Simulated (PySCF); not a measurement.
# C₇H₁₄: NMR shifts and electronic excitations in gas and solvents

Aim: compute the NMR shifts and electronic excitations of C₇H₁₄ (`CCCCC1CC1`), and see what a dielectric continuum does where one was used.

Computed with PySCF 2.14.0, with density-fitted response routines of our own, on a single molecule, in the gas phase or a continuum. Atoms count from 0, in the outputs and in this text.

**The experiment to reproduce.**

Pretsch, Buehlmann, Badertscher, Structure Determination of Organic Compounds, 4th ed. (2009) reports, for a solution: ¹³C shift of C4 against TMS 10.9 ppm; ¹³C shift of C5, C6 against TMS 4.4 ppm.

How close the calculation comes is told below.

**1. Starting geometry**

21 atoms, charge 0, multiplicity 1; geometry from: GFN2-xTB.

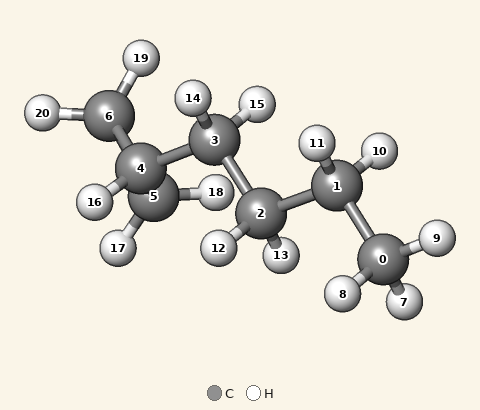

The starting geometry (carbon grey, hydrogen white), atoms numbered; sticks join atoms by distance.

**2. Geometry optimisation at PBE0-D3(BJ)/def2-SVP**

What the job is given:

```
{"job": {"xc": "PBE0", "basis": "def2-SVP", "d3": "d3bj", "grid": 1, "kind": "geom"}, "charge": 0, "multiplicity": 1}
C     -3.237681     0.021546    -0.491206
C     -2.019740    -0.562748     0.214025
C     -0.768668     0.280773    -0.018035
C      0.457225    -0.299439     0.687875
C      1.692891     0.527210     0.422078
C      2.475578     0.311463    -0.837405
C      3.051531    -0.102247     0.483317
H     -3.064391     0.080717    -1.563490
H     -3.447794     1.023737    -0.124137
H     -4.115006    -0.597791    -0.319357
H     -1.843274    -1.577405    -0.150821
H     -2.216967    -0.628366     1.286743
H     -0.944928     1.296851     0.343386
H     -0.565439     0.342515    -1.089664
H      0.269300    -0.340251     1.764744
H      0.623457    -1.321363     0.339701
H      1.612785     1.549015     0.774821
H      2.900654     1.166700    -1.340301
H      2.147851    -0.466230    -1.510511
H      3.112716    -1.158035     0.700875
H      3.870981     0.470289     0.890998
```

Run with:

```
> OMP_NUM_THREADS=1 python probes_run.py task.json out
```

One launch serves the whole session: the jobs run in the order shown.

The program printed:

```text
step   0  E = -274.63097427  max force = 0.016988
step   1  E = -274.63308645  max force = 0.002834
step   2  E = -274.63312680  max force = 0.000501
step   3  E = -274.63312852  max force = 0.000114
optimisation converged
```

Wall time 2 min (1 thread of AMD EPYC, shared host); peak memory 0.68 GiB.

The steps of the relaxation:

```tsv
step	energy from step 0 (eV)	largest force component (eV/Å)
0	0.0000	0.8736
1	-0.0575	0.1457
2	-0.0586	0.0258
3	-0.0586	0.0059
```

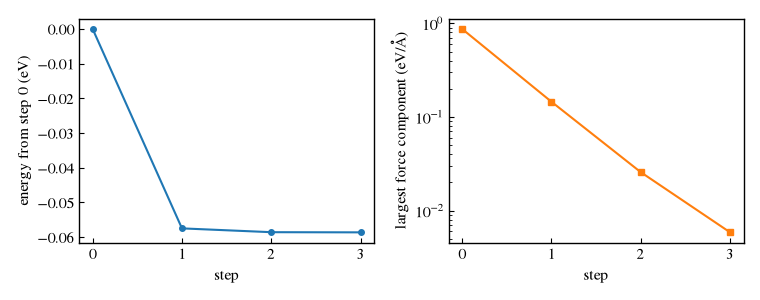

Energy and force, step by step.

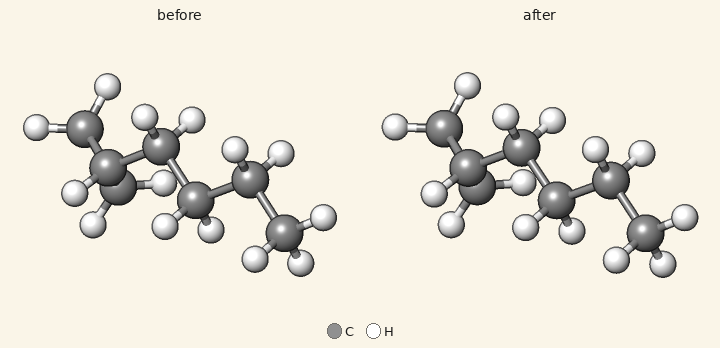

Before and after, at one scale.

Close pairs (by a distance rule), those that changed most:

```tsv
bond	before (Å)	after (Å)	change (Å)
C5–H18	1.079	1.095	+0.015
C6–H19	1.080	1.094	+0.014
C0–H8	1.088	1.102	+0.014
C0–H7	1.088	1.102	+0.014
C5–H17	1.079	1.093	+0.014
C6–H20	1.080	1.093	+0.014
C0–H9	1.088	1.101	+0.013
C3–H15	1.092	1.105	+0.013
```

The end geometry stands in the next job.

```tsv
at the end point	value
point group (found at 0.08 Å tolerance)	C1
rotational constants (GHz, main isotopes)	8.756, 0.973, 0.935
dipole moment (D)	0.12
```

**3. Nuclear shieldings: PBE0/pcSseg-1 in chloroform**

What the job is given:

```
{"job": {"kind": "nmr", "xc": "PBE0", "basis": "pcSseg-1", "solvent": "chloroform", "pop": true}, "charge": 0, "multiplicity": 1}
C     -3.236341    -0.081836    -0.519768
C     -2.006594    -0.650721     0.169304
C     -0.747802     0.173706    -0.061085
C      0.488996    -0.386700     0.628022
C      1.731967     0.429481     0.381408
C      2.540444     0.217408    -0.865497
C      3.091528    -0.194803     0.469029
H     -3.089177    -0.018248    -1.610055
H     -3.460652     0.935592    -0.160589
H     -4.128265    -0.701352    -0.340473
H     -1.830465    -1.684236    -0.178728
H     -2.193212    -0.731840     1.255021
H     -0.920409     1.208807     0.286141
H     -0.551868     0.253948    -1.145525
H      0.304645    -0.458109     1.715291
H      0.664213    -1.422457     0.284909
H      1.661971     1.467430     0.728247
H      2.976671     1.086391    -1.365014
H      2.216391    -0.572997    -1.549753
H      3.145231    -1.264612     0.692298
H      3.909345     0.390262     0.897803
```

Method: GIAO PBE0/pcSseg-1 NMR shielding, non-relativistic, IEF-PCM chloroform.

The program printed:

```text
coarse grid: 16288 points
cycle   1  E = -274.6803149400  dE =  6.117e-01  |g| = 4.221e-01  |ddm| = 3.820e+00
cycle   2  E = -274.6739396863  dE =  6.375e-03  |g| = 4.669e-01  |ddm| = 7.952e-01
cycle   3  E = -274.7320276330  dE = -5.809e-02  |g| = 2.142e-02  |ddm| = 4.181e-01
cycle   4  E = -274.7320972606  dE = -6.963e-05  |g| = 1.143e-02  |ddm| = 2.622e-02
cycle   5  E = -274.7321241645  dE = -2.690e-05  |g| = 3.733e-03  |ddm| = 1.107e-02
cycle   6  E = -274.7321273840  dE = -3.220e-06  |g| = 4.223e-04  |ddm| = 2.912e-03
final grid: 153664 points
cycle   7  E = -274.7755905130  dE = -4.393e-05  |g| = 8.913e-03  |ddm| = 3.201e-02
cycle   8  E = -274.7755851496  dE =  5.363e-06  |g| = 1.011e-02  |ddm| = 1.644e-02
cycle   9  E = -274.7756118388  dE = -2.669e-05  |g| = 2.585e-04  |ddm| = 8.482e-03
cycle  10  E = -274.7756118489  dE = -1.016e-08  |g| = 1.552e-04  |ddm| = 3.513e-04
cycle  11  E = -274.7756118544  dE = -5.423e-09  |g| = 2.606e-05  |ddm| = 1.283e-04
cycle  12  E = -274.7756118545  dE = -1.484e-10  |g| = 6.020e-06  |ddm| = 2.733e-05
converged SCF energy = -274.7756118545

GIAO shielding tensors (ppm)
atom      isotropic    diamagn.    paramagn.     s11        s22        s33       span
  0 C      168.224     244.393     -76.169    156.461    161.595    186.617     30.156
  1 C      157.798     247.020     -89.223    145.802    155.165    172.427     26.625
  2 C      149.099     250.719    -101.621    128.786    145.132    173.378     44.592
  3 C      145.842     247.149    -101.307    124.923    142.735    169.867     44.944
  4 C      171.852     244.834     -72.983    141.166    158.143    216.246     75.080
  5 C      178.912     252.444     -73.532    146.801    174.296    215.640     68.838
  6 C      179.137     257.355     -78.218    150.193    173.474    213.745     63.552
  7 H       30.337      28.707       1.630     26.106     28.782     36.124     10.018
  8 H       30.324      28.424       1.901     26.209     28.543     36.221     10.012
  9 H       30.067      26.082       3.985     25.436     27.214     37.553     12.117
 10 H       30.174      31.568      -1.395     25.139     30.540     34.843      9.704
 11 H       30.069      31.209      -1.139     24.912     30.318     34.978     10.066
 12 H       30.066      34.139      -4.073     25.440     31.238     33.519      8.079
 13 H       30.037      34.667      -4.629     24.848     32.288     32.976      8.129
 14 H       29.399      32.206      -2.807     23.879     30.170     34.147     10.268
 15 H       31.112      33.473      -2.361     25.834     32.474     35.027      9.192
 16 H       30.696      31.522      -0.827     23.786     28.829     39.473     15.687
 17 H       30.825      30.207       0.618     25.343     26.148     40.983     15.640
 18 H       31.276      31.604      -0.328     26.205     28.449     39.173     12.968
 19 H       31.189      31.374      -0.185     25.236     28.773     39.558     14.322
 20 H       30.790      29.792       0.999     24.872     26.332     41.166     16.294
```

It took 1.7 min on 1 thread of AMD EPYC, shared host; peak memory 1.1 GiB.

The references, computed at this level on geometries of the same kind, shield at (ppm): ¹H TMS 31.25, ¹³C TMS 185.2. Their shielding less the atom's gives the shift. The references are single molecules in the same continuum. Atoms listed in one row are averaged.

```tsv
atoms	environment	σ (ppm)	δ (ppm)	measured
C3	sp3 CH2	145.8	39.3	–
C2	sp3 CH2	149.1	36.1	–
C1	sp3 CH2	157.8	27.4	–
C0	methyl carbon	168.2	16.9	–
C4	three-membered-ring carbon	171.9	13.3	10.9
C5, C6	three-membered-ring carbon	179.0	6.1	4.4
H12, H13	hydrogen on an sp3 CH2	30.05	1.20	–
H10, H11	hydrogen on an sp3 CH2	30.12	1.13	–
H7, H8, H9	hydrogen on a methyl carbon	30.24	1.00	–
H14, H15	hydrogen on an sp3 CH2	30.26	0.99	–
H16	hydrogen on a three-membered-ring carbon	30.70	0.55	–
H17, H20	hydrogen on a three-membered-ring carbon	30.81	0.44	–
H18, H19	hydrogen on a three-membered-ring carbon	31.23	0.01	–
```

Measured data from: solution, not stated per compound (mostly CDCl3 or CCl4); Pretsch, Buehlmann, Badertscher, Structure Determination of Organic Compounds, 4th ed. (2009), against TMS.

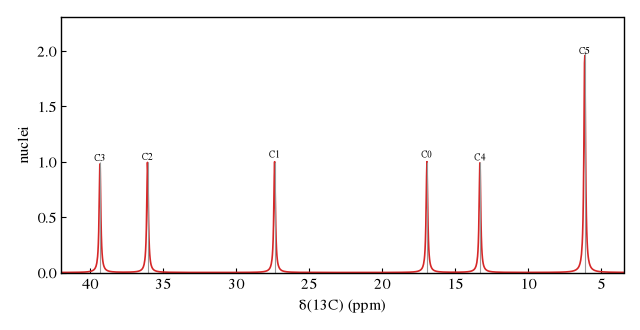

¹³C lines at the computed shifts, without couplings. Lines are broadened to a width of 0.13 ppm (Lorentzian).

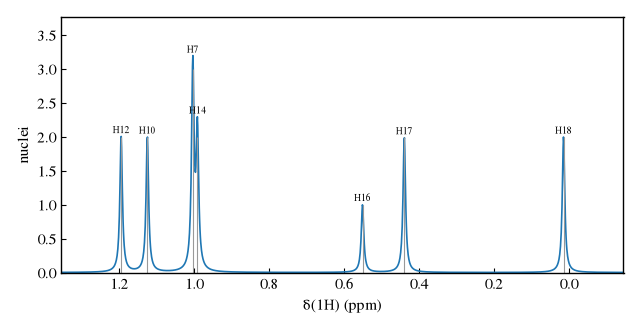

¹H lines at the computed shifts, without couplings. Lines are broadened to a width of 0.01 ppm (Lorentzian).

Charges from the same density, by scheme (e):

```tsv
atoms	Mulliken	IAO	Hirshfeld	ESP fit
C0	-0.28	-0.41	-0.12	-0.38
C1	-0.28	-0.24	-0.06	0.27
C2	-0.25	-0.24	-0.07	0.14
C3	-0.15	-0.24	-0.06	-0.39
C4	-0.30	-0.13	-0.04	0.02
C5, C6	-0.22	-0.30	-0.10	-0.37
```

Mulliken charges:

C0 -0.28; C1 -0.28; C2 -0.25; C3 -0.15; C4 -0.30; C5 -0.22; C6 -0.21; H7 0.11; H8 0.11; H9 0.12; H10 0.12; H11 0.12; H12 0.12; H13 0.12; H14 0.12; H15 0.11; H16 0.13; H17 0.13; H18 0.13; H19 0.13; H20 0.13

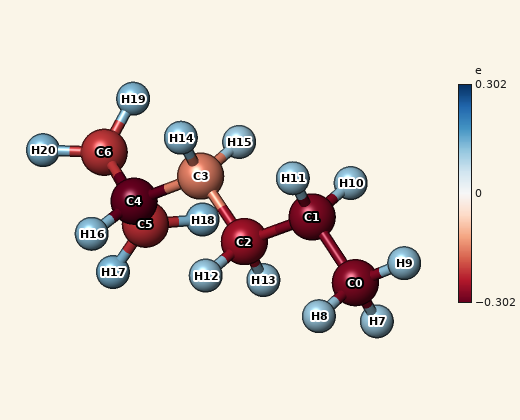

Mulliken charges, as colours on the atoms.

Mayer bond orders: C0–C1 1.06, C1–C2 1.03, C2–C3 1.03, C3–C4 1.02, C4–C5 0.95, C5–C6 0.98, C6–C4 0.96.

Ring of atoms C4, C5, C6: NICS(0) -43.7, NICS(1) -8.7, NICS(1)zz -22.5 ppm (means of both faces).

In rings of three or four atoms NICS is ruled by the nearby σ bonds, so it says little on aromaticity.

**4. Nuclear shieldings: PBE0/pcSseg-1 in dimethylsulfoxide**

Same as in step 3 but for these lines:

```diff
@@ -1,2 +1,2 @@
-{"job": {"kind": "nmr", "xc": "PBE0", "basis": "pcSseg-1", "solvent": "chloroform", "pop": true}, "charge": 0, "multiplicity": 1}
+{"job": {"kind": "nmr", "xc": "PBE0", "basis": "pcSseg-1", "solvent": "dimethylsulfoxide", "pop": false}, "charge": 0, "multiplicity": 1}
 C     -3.236341    -0.081836    -0.519768
```

With the program's defaults for keys left out, this is: GIAO PBE0/pcSseg-1 NMR shielding, non-relativistic, IEF-PCM dimethylsulfoxide.

The program printed:

```text
coarse grid: 16288 points
cycle   1  E = -274.6814935406  dE =  6.106e-01  |g| = 4.199e-01  |ddm| = 3.820e+00
cycle   2  E = -274.6760617675  dE =  5.432e-03  |g| = 4.610e-01  |ddm| = 7.837e-01
cycle   3  E = -274.7326567562  dE = -5.659e-02  |g| = 2.047e-02  |ddm| = 4.081e-01
cycle   4  E = -274.7327208970  dE = -6.414e-05  |g| = 1.081e-02  |ddm| = 2.443e-02
cycle   5  E = -274.7327446913  dE = -2.379e-05  |g| = 3.574e-03  |ddm| = 1.021e-02
cycle   6  E = -274.7327476488  dE = -2.957e-06  |g| = 3.477e-04  |ddm| = 2.697e-03
final grid: 153664 points
cycle   7  E = -274.7762026955  dE = -4.411e-05  |g| = 8.875e-03  |ddm| = 3.197e-02
cycle   8  E = -274.7761977590  dE =  4.936e-06  |g| = 1.000e-02  |ddm| = 1.632e-02
cycle   9  E = -274.7762238815  dE = -2.612e-05  |g| = 2.468e-04  |ddm| = 8.327e-03
cycle  10  E = -274.7762238905  dE = -8.953e-09  |g| = 1.537e-04  |ddm| = 3.365e-04
cycle  11  E = -274.7762238958  dE = -5.324e-09  |g| = 2.458e-05  |ddm| = 1.256e-04
cycle  12  E = -274.7762238960  dE = -1.349e-10  |g| = 5.442e-06  |ddm| = 2.552e-05
converged SCF energy = -274.7762238960

GIAO shielding tensors (ppm)
atom      isotropic    diamagn.    paramagn.     s11        s22        s33       span
  0 C      168.450     244.522     -76.073    156.648    161.801    186.899     30.251
  1 C      157.975     247.030     -89.055    145.901    155.344    172.680     26.779
  2 C      149.208     250.787    -101.578    128.781    145.169    173.675     44.894
  3 C      146.121     247.258    -101.137    125.254    142.937    170.171     44.917
  4 C      172.030     244.951     -72.921    141.210    158.298    216.581     75.371
  5 C      179.285     252.600     -73.315    147.250    174.560    216.046     68.796
  6 C      179.508     257.421     -77.913    150.646    173.734    214.145     63.499
  7 H       30.335      28.725       1.610     26.094     28.779     36.131     10.037
  8 H       30.319      28.437       1.882     26.195     28.537     36.225     10.030
  9 H       30.064      26.082       3.982     25.422     27.205     37.565     12.143
 10 H       30.158      31.562      -1.404     25.112     30.523     34.839      9.727
 11 H       30.060      31.207      -1.147     24.890     30.309     34.982     10.093
 12 H       30.051      34.140      -4.089     25.424     31.219     33.508      8.084
 13 H       30.052      34.694      -4.642     24.859     32.309     32.988      8.128
 14 H       29.408      32.234      -2.825     23.867     30.181     34.176     10.309
 15 H       31.070      33.455      -2.385     25.774     32.431     35.005      9.231
 16 H       30.664      31.515      -0.851     23.749     28.772     39.470     15.722
 17 H       30.815      30.196       0.619     25.325     26.100     41.020     15.694
 18 H       31.248      31.603      -0.355     26.159     28.391     39.194     13.035
 19 H       31.169      31.359      -0.189     25.204     28.720     39.583     14.379
 20 H       30.780      29.755       1.025     24.851     26.286     41.204     16.354
```

It took 93 s on 1 thread of AMD EPYC, shared host; peak memory 0.97 GiB.

This run: δ C3 39.4, C2 36.3, C1 27.5, C0 17.0, H12 1.19, H10 1.13 ppm (means over like atoms).

**5. NMR shieldings: PBE0/pcSseg-1 in water**

Same as in step 4 but for these lines:

```diff
@@ -1,2 +1,2 @@
-{"job": {"kind": "nmr", "xc": "PBE0", "basis": "pcSseg-1", "solvent": "dimethylsulfoxide", "pop": false}, "charge": 0, "multiplicity": 1}
+{"job": {"kind": "nmr", "xc": "PBE0", "basis": "pcSseg-1", "solvent": "water", "pop": false}, "charge": 0, "multiplicity": 1}
 C     -3.236341    -0.081836    -0.519768
```

Method: GIAO PBE0/pcSseg-1 NMR shielding, non-relativistic, IEF-PCM water.

The program printed:

```text
coarse grid: 16288 points
cycle   1  E = -274.6815532553  dE =  6.106e-01  |g| = 4.198e-01  |ddm| = 3.820e+00
cycle   2  E = -274.6761679441  dE =  5.385e-03  |g| = 4.607e-01  |ddm| = 7.832e-01
cycle   3  E = -274.7326896812  dE = -5.652e-02  |g| = 2.043e-02  |ddm| = 4.076e-01
cycle   4  E = -274.7327535597  dE = -6.388e-05  |g| = 1.078e-02  |ddm| = 2.435e-02
cycle   5  E = -274.7327772194  dE = -2.366e-05  |g| = 3.566e-03  |ddm| = 1.017e-02
cycle   6  E = -274.7327801645  dE = -2.945e-06  |g| = 3.443e-04  |ddm| = 2.688e-03
final grid: 153664 points
cycle   7  E = -274.7762347820  dE = -4.412e-05  |g| = 8.873e-03  |ddm| = 3.197e-02
cycle   8  E = -274.7762298668  dE =  4.915e-06  |g| = 9.996e-03  |ddm| = 1.631e-02
cycle   9  E = -274.7762559614  dE = -2.609e-05  |g| = 2.462e-04  |ddm| = 8.319e-03
cycle  10  E = -274.7762559703  dE = -8.896e-09  |g| = 1.536e-04  |ddm| = 3.360e-04
cycle  11  E = -274.7762559756  dE = -5.320e-09  |g| = 2.451e-05  |ddm| = 1.255e-04
cycle  12  E = -274.7762559757  dE = -1.343e-10  |g| = 5.417e-06  |ddm| = 2.546e-05
converged SCF energy = -274.7762559757

GIAO shielding tensors (ppm)
atom      isotropic    diamagn.    paramagn.     s11        s22        s33       span
  0 C      168.461     244.529     -76.068    156.658    161.812    186.914     30.256
  1 C      157.984     247.030     -89.046    145.906    155.353    172.694     26.787
  2 C      149.214     250.790    -101.576    128.781    145.170    173.692     44.911
  3 C      146.136     247.264    -101.128    125.273    142.948    170.187     44.915
  4 C      172.039     244.957     -72.918    141.212    158.306    216.599     75.386
  5 C      179.305     252.608     -73.303    147.274    174.573    216.067     68.794
  6 C      179.528     257.424     -77.896    150.670    173.748    214.166     63.496
  7 H       30.335      28.726       1.609     26.093     28.779     36.131     10.038
  8 H       30.319      28.438       1.881     26.195     28.537     36.225     10.031
  9 H       30.064      26.082       3.981     25.421     27.205     37.566     12.144
 10 H       30.157      31.561      -1.405     25.110     30.522     34.838      9.728
 11 H       30.060      31.207      -1.147     24.889     30.309     34.983     10.094
 12 H       30.050      34.140      -4.090     25.424     31.219     33.508      8.084
 13 H       30.053      34.695      -4.643     24.860     32.310     32.988      8.128
 14 H       29.409      32.235      -2.826     23.867     30.182     34.178     10.311
 15 H       31.068      33.454      -2.386     25.770     32.429     35.004      9.234
 16 H       30.662      31.515      -0.853     23.747     28.769     39.470     15.723
 17 H       30.815      30.195       0.619     25.324     26.098     41.022     15.697
 18 H       31.247      31.603      -0.357     26.157     28.387     39.195     13.039
 19 H       31.168      31.358      -0.190     25.202     28.717     39.585     14.382
 20 H       30.780      29.753       1.027     24.849     26.284     41.206     16.357
```

Run time: 92 s. Hardware: 1 thread of AMD EPYC, shared host; peak memory 1 GiB.

Key values: δ C3 39.4, C2 36.3, C1 27.5, C0 17.0, H12 1.19, H10 1.13 ppm (means over like atoms).

**6. NMR shieldings: WP04/pcSseg-1 in chloroform**

Same as in step 5 but for these lines:

```diff
@@ -1,2 +1,2 @@
-{"job": {"kind": "nmr", "xc": "PBE0", "basis": "pcSseg-1", "solvent": "water", "pop": false}, "charge": 0, "multiplicity": 1}
+{"job": {"kind": "nmr", "xc": "WP04", "basis": "pcSseg-1", "solvent": "chloroform", "pop": false}, "charge": 0, "multiplicity": 1}
 C     -3.236341    -0.081836    -0.519768
```

Level: GIAO WP04/pcSseg-1 NMR shielding, non-relativistic, IEF-PCM chloroform.

The program printed:

```text
coarse grid: 16288 points
cycle   1  E = -282.2501466126  dE =  4.368e-01  |g| = 7.252e-01  |ddm| = 3.957e+00
cycle   2  E = -282.1755299357  dE =  7.462e-02  |g| = 8.987e-01  |ddm| = 1.382e+00
cycle   3  E = -282.3951952594  dE = -2.197e-01  |g| = 4.042e-02  |ddm| = 8.188e-01
cycle   4  E = -282.3954513111  dE = -2.561e-04  |g| = 2.109e-02  |ddm| = 5.166e-02
cycle   5  E = -282.3955456591  dE = -9.435e-05  |g| = 6.736e-03  |ddm| = 1.950e-02
cycle   6  E = -282.3955560687  dE = -1.041e-05  |g| = 1.116e-03  |ddm| = 5.478e-03
cycle   7  E = -282.3955563488  dE = -2.801e-07  |g| = 3.311e-04  |ddm| = 1.086e-03
final grid: 153664 points
cycle   8  E = -282.4625979246  dE = -7.915e-05  |g| = 9.420e-03  |ddm| = 3.969e-02
cycle   9  E = -282.4625853974  dE =  1.253e-05  |g| = 1.172e-02  |ddm| = 1.745e-02
cycle  10  E = -282.4626216393  dE = -3.624e-05  |g| = 3.144e-04  |ddm| = 9.677e-03
cycle  11  E = -282.4626216484  dE = -9.109e-09  |g| = 2.460e-04  |ddm| = 4.778e-04
cycle  12  E = -282.4626216622  dE = -1.378e-08  |g| = 4.366e-05  |ddm| = 2.013e-04
cycle  13  E = -282.4626216626  dE = -4.266e-10  |g| = 9.993e-06  |ddm| = 4.262e-05
converged SCF energy = -282.4626216626

GIAO shielding tensors (ppm)
atom      isotropic    diamagn.    paramagn.     s11        s22        s33       span
  0 C      154.691     244.941     -90.250    143.651    148.017    172.405     28.754
  1 C      144.123     248.870    -104.748    132.003    141.342    159.023     27.020
  2 C      136.881     253.415    -116.534    117.727    132.858    160.059     42.332
  3 C      133.911     250.249    -116.338    114.496    130.323    156.913     42.417
  4 C      157.927     247.193     -89.267    125.895    144.460    203.424     77.529
  5 C      165.552     254.169     -88.617    133.388    159.908    203.359     69.971
  6 C      165.607     258.472     -92.865    136.099    159.245    201.476     65.378
  7 H       30.657      29.662       0.995     26.768     29.258     35.945      9.177
  8 H       30.645      29.099       1.546     26.869     29.039     36.028      9.158
  9 H       30.451      25.442       5.010     26.316     27.775     37.264     10.948
 10 H       30.513      32.672      -2.159     25.894     30.908     34.737      8.843
 11 H       30.424      31.941      -1.517     25.695     30.702     34.876      9.181
 12 H       30.395      35.796      -5.401     26.031     31.606     33.548      7.517
 13 H       30.372      36.834      -6.462     25.429     32.600     33.086      7.658
 14 H       29.832      33.424      -3.592     24.670     30.628     34.198      9.528
 15 H       31.330      35.407      -4.077     26.337     32.673     34.981      8.644
 16 H       31.024      32.829      -1.806     24.567     29.514     38.989     14.422
 17 H       31.143      30.309       0.835     26.054     27.047     40.330     14.277
 18 H       31.502      33.113      -1.612     26.714     29.127     38.665     11.951
 19 H       31.436      31.956      -0.520     25.849     29.420     39.038     13.189
 20 H       31.112      29.117       1.995     25.623     27.214     40.500     14.877
```

Run time: 78 s. Hardware: 1 thread of AMD EPYC, shared host; peak memory 1 GiB.

Key values: δ C3 39.2, C2 36.2, C1 29.0, C0 18.4, H12 1.16, H10 1.08 ppm (means over like atoms).

(Part 1 of 2 ends here.)
